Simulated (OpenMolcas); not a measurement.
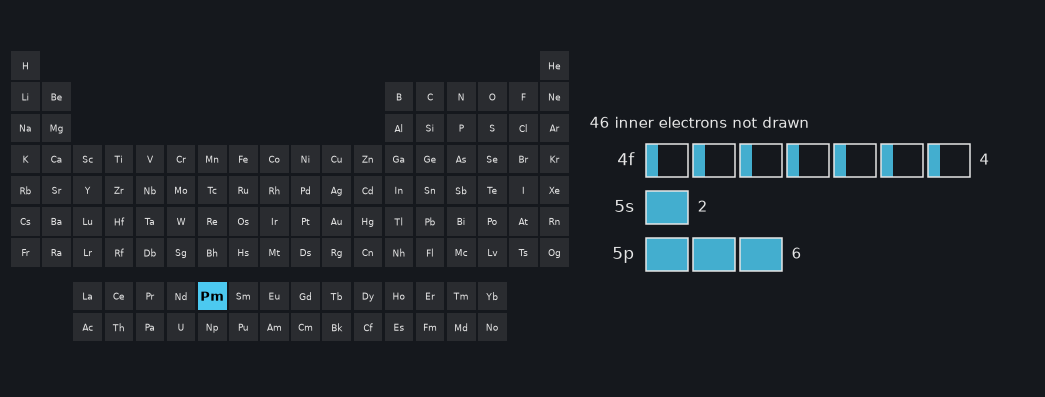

Left, the place of promethium in the periodic table; right, the outer shells of the leading configuration of the lowest level: a box for each of the 2l + 1 orbitals, shaded by the share of the shell that is filled, with the electron count at the right.

## Multiconfigurational calculation: Pm³⁺ (part 1 of 2)

System: Pm³⁺, among 6 point charges of −1 e at 2.22 Å, octahedron (Oh), whose field is part of the energies.
Method: state-averaged CASSCF, active space 4 electrons in the shell 4f, basis ANO-RCC-VDZP, DKH2 scalar Hamiltonian, spin-orbit coupling by RASSI with atomic mean-field integrals (OpenMolcas).

Input:
```
&GATEWAY
Coord
1

Pm 0.0 0.0 0.0
Basis=ANO-RCC-VDZP
Group=XYZ
NoMove
AngMom=0.0 0.0 0.0
AMFI
XField
3 Angstrom 0
2.220000 0.000000 0.000000 -1.000000
0.000000 2.220000 0.000000 -1.000000
0.000000 0.000000 2.220000 -1.000000
&SEWARD
&RASSCF
FileOrb=start.orb
Symmetry=1
Spin=5
nActEl=4 0 0
Inactive=15 12
Ras2=0 7
CIRoot=35 35 1
SDav=35
CIMx=300
Iter=120 100
PrWF=0.3
OrbListing=Nothing
MaxOrb=0
>>> COPY $Project.JobIph JOB001
&RASSCF
FileOrb=start.orb
Symmetry=1
Spin=3
nActEl=4 0 0
Inactive=15 12
Ras2=0 7
CIRoot=162 162 1
SDav=210
CIMx=300
Iter=120 100
PrWF=0.3
OrbListing=Nothing
MaxOrb=0
CIOnly
>>> COPY $Project.JobIph JOB002
&RASSCF
FileOrb=start.orb
Symmetry=1
Spin=1
nActEl=4 0 0
Inactive=15 12
Ras2=0 7
CIRoot=162 162 1
SDav=196
CIMx=300
Iter=120 100
PrWF=0.3
OrbListing=Nothing
MaxOrb=0
CIOnly
>>> COPY $Project.JobIph JOB003
&RASSI
NrOfJobIphs=3 32 106 31
1 2 3 4 5 6 7 8 9 10 11 12 13 14 15 16 17 18 19 20 21 22 23 24 25 26 27
28 29 30 31 32
1 2 3 4 5 6 7 8 9 10 11 12 13 14 15 16 17 18 19 20 21 22 23 24 25 26 27
28 29 30 31 32 33 34 35 36 37 38 39 40 41 42 43 44 45 46 47 48 49 50 51
52 53 54 55 56 57 58 59 60 61 62 63 64 65 66 67 68 69 70 71 72 73 74 75
76 77 78 79 80 81 82 83 84 85 86 87 88 89 90 91 92 93 94 95 96 97 98 99
100 101 102 103 104 105 106
1 2 3 4 5 6 7 8 9 10 11 12 13 14 15 16 17 18 19 20 21 22 23 24 25 26 27
28 29 30 31
IphNames
JOB001
JOB002
JOB003
EJob
SpinOrbit
DIPRint=1.0
SOCoupling=1000.0
Subsets=2
Property=9
'ANGMOM' 1 'ANGMOM' 2 'ANGMOM' 3 'MLTPL  1' 1 'MLTPL  1' 2 'MLTPL  1' 3
'AMFI' 1 'AMFI' 2 'AMFI' 3
SOProperty=3
'ANGMOM' 1 'ANGMOM' 2 'ANGMOM' 3
```

The file start.orb holds starting orbitals from an earlier step. A driver script formed the levels outside the program, from RASSI's spin-orbit matrix and the active-space energies, averaged over the components of each term or state.

Hardware: 1 CPU thread, shared host.

Launched with:
```bash
OMP_NUM_THREADS=1 MOLCAS_MEM=2252 MOLCAS_PROJECT=a pymolcas a.inp > a.log  # once for each step of the input, in one work folder
```

The program's output (extracts):
```
--- SEWARD ---
Basis set label: PM.ANO-RCC...7S6P4D2F1G.

      Electronic valence basis set:
      ------------------
      Associated Effective Charge  61.000000 au
      Associated Actual Charge     61.000000 au
      Nuclear Model: Point charge

      Shell  nPrim  nBasis  Cartesian Spherical Contaminant
         s      25       7        X
         p      22       6        X
         d      15       4                 X
         f      11       2                 X
         g       4       1                 X
                  Relativistic Douglas-Kroll-Hess integrals:
                    - DKH order of Hamiltonian: 2
                    - DKH order of Properties : 0
                  Atomic mean-field integrals
--- RASSCF ---
Wave function specifications:
      -----------------------------

      Number of closed shell electrons          54
      Number of electrons in active shells       4
      Max number of holes in RAS1 space          0
      Max nr of electrons in RAS3 space          0
      Number of inactive orbitals               27
      Number of active orbitals                  7
      Number of secondary orbitals              34
      Spin quantum number                      2.0
      State symmetry                             1
Orbital specifications:
      -----------------------

      Symmetry species                           1   2
                                                ag  au
      Frozen orbitals                            0   0
      Inactive orbitals                         15  12
      Active orbitals                            0   7
      RAS1 orbitals                              0   0
      RAS2 orbitals                              0   7
      RAS3 orbitals                              0   0
      Secondary orbitals                        21  13
      Deleted orbitals                           0   0
      Number of basis functions                 36  32
      Number of CSFs                            35
      Number of root(s) required                35
      Iter CI   SX   CI       RASSCF       Energy    max ROT     max BLB   max BLB  Level Ln srch  Step   QN
          iter iter root      energy       change     param      element    value   shift minimum  type update
 Nr of preliminary CI iterations:   1
      Total energies have been shifted. Add               -10000.00 au
        1   1    8    0   -14.97631462    0.00E+00  -1.02E-01*  10  23 2 -2.87E-01*  0.12   0.00    SX    NO
        2   1    8    0   -15.09345212   -1.17E-01*  5.64E-02   13  21 1 -1.23E-01*  0.52   0.00    SX    NO
        3   1    8    0   -15.11640992   -2.30E-02*  2.02E-02   14  22 1  4.73E-02*  0.36   0.00    SX    NO
        4   1    8    0   -15.11959562   -3.19E-03*  1.08E-02   13  21 1 -2.19E-02*  0.43   0.00    SX    NO
        5   1    7    0   -15.12033117   -7.36E-04*  3.07E-03   14  22 1  1.02E-02*  0.39   0.69    QN   YES
        6   1    6    0   -15.12051709   -1.86E-04*  1.87E-04   12  22 2  6.38E-04*  0.40   1.02    QN   YES
        7   1    6    0   -15.12051780   -7.18E-07*  8.68E-05   12  22 2  2.06E-04*  0.40   1.46    LS   YES
        8   1    5    0   -15.12051788   -8.01E-08* -1.24E-04   11  19 1 -1.02E-04*  0.40   1.00    QN   YES
        9   1    5    0   -15.12051791   -3.03E-08*  3.41E-05   12  16 2  2.21E-05   0.40   0.92    QN   YES
       10   1    4    0   -15.12051792   -3.08E-09   5.66E-06   12  16 2  8.97E-06   0.40   1.13    QN   YES
      Convergence after 10 iterations
       11   1    4    0   -15.12051792   -3.38E-10   5.66E-06   12  16 2  2.20E-06   0.40   1.13    QN   YES
      Natural orbitals and occupation numbers for root  1
      sym 2:   0.495555   0.799236   0.571367   0.495555   0.571367   0.571367   0.495555
      Natural orbitals and occupation numbers for root  2
      sym 2:   0.597048   0.741293   0.503575   0.420039   0.499794   0.748705   0.489546
      Natural orbitals and occupation numbers for root  3
      sym 2:   0.376454   0.771728   0.751673   0.461950   0.635539   0.490385   0.512272
::    RASSCF root number  1 Total energy: -10015.19041494
::    RASSCF root number  2 Total energy: -10015.19024736
::    RASSCF root number  3 Total energy: -10015.19024736
::    RASSCF root number  4 Total energy: -10015.19024736
::    RASSCF root number  5 Total energy: -10015.19013570
::    RASSCF root number  6 Total energy: -10015.19013570
::    RASSCF root number  7 Total energy: -10015.19013570
::    RASSCF root number  8 Total energy: -10015.18911830
::    RASSCF root number  9 Total energy: -10015.18911830
::    RASSCF root number 10 Total energy: -10015.18910142
::    RASSCF root number 11 Total energy: -10015.18910142
::    RASSCF root number 12 Total energy: -10015.18910142
::    RASSCF root number 13 Total energy: -10015.18906744
::    RASSCF root number 14 Total energy: -10015.12163400
::    RASSCF root number 15 Total energy: -10015.12079241
::    RASSCF root number 16 Total energy: -10015.12079241
::    RASSCF root number 17 Total energy: -10015.12079241
::    RASSCF root number 18 Total energy: -10015.12059966
::    RASSCF root number 19 Total energy: -10015.11987056
::    RASSCF root number 20 Total energy: -10015.11987056
::    RASSCF root number 21 Total energy: -10015.11987056
::    RASSCF root number 22 Total energy: -10015.08242600
::    RASSCF root number 23 Total energy: -10015.08166434
::    RASSCF root number 24 Total energy: -10015.08166434
::    RASSCF root number 25 Total energy: -10015.08166434
::    RASSCF root number 26 Total energy: -10015.08106989
::    RASSCF root number 27 Total energy: -10015.08106989
::    RASSCF root number 28 Total energy: -10015.07971756
::    RASSCF root number 29 Total energy: -10015.07971756
::    RASSCF root number 30 Total energy: -10015.07971756
--- RASSCF ---
Wave function specifications:
      -----------------------------

      Number of closed shell electrons          54
      Number of electrons in active shells       4
      Max number of holes in RAS1 space          0
      Max nr of electrons in RAS3 space          0
      Number of inactive orbitals               27
      Number of active orbitals                  7
      Number of secondary orbitals              34
      Spin quantum number                      1.0
      State symmetry                             1
Orbital specifications:
      -----------------------

      Symmetry species                           1   2
                                                ag  au
      Frozen orbitals                            0   0
      Inactive orbitals                         15  12
      Active orbitals                            0   7
      RAS1 orbitals                              0   0
      RAS2 orbitals                              0   7
      RAS3 orbitals                              0   0
      Secondary orbitals                        21  13
      Deleted orbitals                           0   0
      Number of basis functions                 36  32
      Number of CSFs                           210
      Number of root(s) required               162
      Iter CI   SX   CI       RASSCF       Energy    max ROT     max BLB   max BLB  Level Ln srch  Step   QN
          iter iter root      energy       change     param      element    value   shift minimum  type update
 Nr of preliminary CI iterations:   1
        1   1    0    0-10015.02637404    0.00E+00   0.00E+00   15  28 2 -6.62E-03*  0.00   0.00    SX    NO
      Natural orbitals and occupation numbers for root  1
      sym 2:   0.536415   0.589738   0.597213   0.561550   0.573750   0.591828   0.549506
      Natural orbitals and occupation numbers for root  2
      sym 2:   0.538137   0.589739   0.594516   0.558349   0.578097   0.585799   0.555364
      Natural orbitals and occupation numbers for root  3
      sym 2:   0.551435   0.572654   0.598407   0.536616   0.595000   0.589735   0.556153
::    RASSCF root number  1 Total energy: -10015.10735812
::    RASSCF root number  2 Total energy: -10015.10735812
::    RASSCF root number  3 Total energy: -10015.10735812
::    RASSCF root number  4 Total energy: -10015.10732395
::    RASSCF root number  5 Total energy: -10015.10732395
::    RASSCF root number  6 Total energy: -10015.10732395
::    RASSCF root number  7 Total energy: -10015.10715908
::    RASSCF root number  8 Total energy: -10015.10707832
::    RASSCF root number  9 Total energy: -10015.10707832
::    RASSCF root number 10 Total energy: -10015.10707832
::    RASSCF root number 11 Total energy: -10015.10704426
::    RASSCF root number 12 Total energy: -10015.10704426
::    RASSCF root number 13 Total energy: -10015.10700848
::    RASSCF root number 14 Total energy: -10015.10700848
::    RASSCF root number 15 Total energy: -10015.10700848
::    RASSCF root number 16 Total energy: -10015.08514066
::    RASSCF root number 17 Total energy: -10015.08514066
::    RASSCF root number 18 Total energy: -10015.08514066
::    RASSCF root number 19 Total energy: -10015.08495809
::    RASSCF root number 20 Total energy: -10015.08495809
::    RASSCF root number 21 Total energy: -10015.08368087
::    RASSCF root number 22 Total energy: -10015.08368087
::    RASSCF root number 23 Total energy: -10015.08368087
::    RASSCF root number 24 Total energy: -10015.08325617
::    RASSCF root number 25 Total energy: -10015.08325617
::    RASSCF root number 26 Total energy: -10015.08325617
::    RASSCF root number 27 Total energy: -10015.07624838
::    RASSCF root number 28 Total energy: -10015.07624838
::    RASSCF root number 29 Total energy: -10015.07624838
::    RASSCF root number 30 Total energy: -10015.07597602
--- RASSCF ---
Wave function specifications:
      -----------------------------

      Number of closed shell electrons          54
      Number of electrons in active shells       4
      Max number of holes in RAS1 space          0
      Max nr of electrons in RAS3 space          0
      Number of inactive orbitals               27
      Number of active orbitals                  7
      Number of secondary orbitals              34
      Spin quantum number                      0.0
      State symmetry                             1
Orbital specifications:
      -----------------------

      Symmetry species                           1   2
                                                ag  au
      Frozen orbitals                            0   0
      Inactive orbitals                         15  12
      Active orbitals                            0   7
      RAS1 orbitals                              0   0
      RAS2 orbitals                              0   7
      RAS3 orbitals                              0   0
      Secondary orbitals                        21  13
      Deleted orbitals                           0   0
      Number of basis functions                 36  32
      Number of CSFs                           196
      Number of root(s) required               162
      Iter CI   SX   CI       RASSCF       Energy    max ROT     max BLB   max BLB  Level Ln srch  Step   QN
          iter iter root      energy       change     param      element    value   shift minimum  type update
 Nr of preliminary CI iterations:   1
        1   1    0    0-10014.95655741    0.00E+00   0.00E+00   15  28 2 -1.15E-02*  0.00   0.00    SX    NO
      Natural orbitals and occupation numbers for root  1
      sym 2:   0.305184   0.319714   0.694419   0.379817   0.896759   0.747318   0.656790
      Natural orbitals and occupation numbers for root  2
      sym 2:   0.823790   0.319714   0.867303   0.502600   0.651357   0.586618   0.248618
      Natural orbitals and occupation numbers for root  3
      sym 2:   0.544616   0.306831   0.839094   0.556838   0.672957   0.842571   0.237093
::    RASSCF root number  1 Total energy: -10015.05686635
::    RASSCF root number  2 Total energy: -10015.05686635
::    RASSCF root number  3 Total energy: -10015.05685140
::    RASSCF root number  4 Total energy: -10015.05685140
::    RASSCF root number  5 Total energy: -10015.05685140
::    RASSCF root number  6 Total energy: -10015.05683028
::    RASSCF root number  7 Total energy: -10015.05683028
::    RASSCF root number  8 Total energy: -10015.05683028
::    RASSCF root number  9 Total energy: -10015.05663589
::    RASSCF root number 10 Total energy: -10015.05663589
::    RASSCF root number 11 Total energy: -10015.05662466
::    RASSCF root number 12 Total energy: -10015.05662466
::    RASSCF root number 13 Total energy: -10015.05662466
::    RASSCF root number 14 Total energy: -10015.05662262
::    RASSCF root number 15 Total energy: -10015.05655216
::    RASSCF root number 16 Total energy: -10015.05655216
::    RASSCF root number 17 Total energy: -10015.05655216
::    RASSCF root number 18 Total energy: -10015.04193076
::    RASSCF root number 19 Total energy: -10015.04193076
::    RASSCF root number 20 Total energy: -10015.04155142
::    RASSCF root number 21 Total energy: -10015.04155142
::    RASSCF root number 22 Total energy: -10015.04155142
::    RASSCF root number 23 Total energy: -10015.03177857
::    RASSCF root number 24 Total energy: -10015.03177857
::    RASSCF root number 25 Total energy: -10015.03177857
::    RASSCF root number 26 Total energy: -10015.02984468
::    RASSCF root number 27 Total energy: -10015.02984468
::    RASSCF root number 28 Total energy: -10015.02913553
::    RASSCF root number 29 Total energy: -10015.02913553
::    RASSCF root number 30 Total energy: -10015.02913553
```

(Continued in part 2.) Outcome of the run: converged.

Timing: the OpenMolcas run behind this took 58 s of wall time on one thread (processor not recorded).
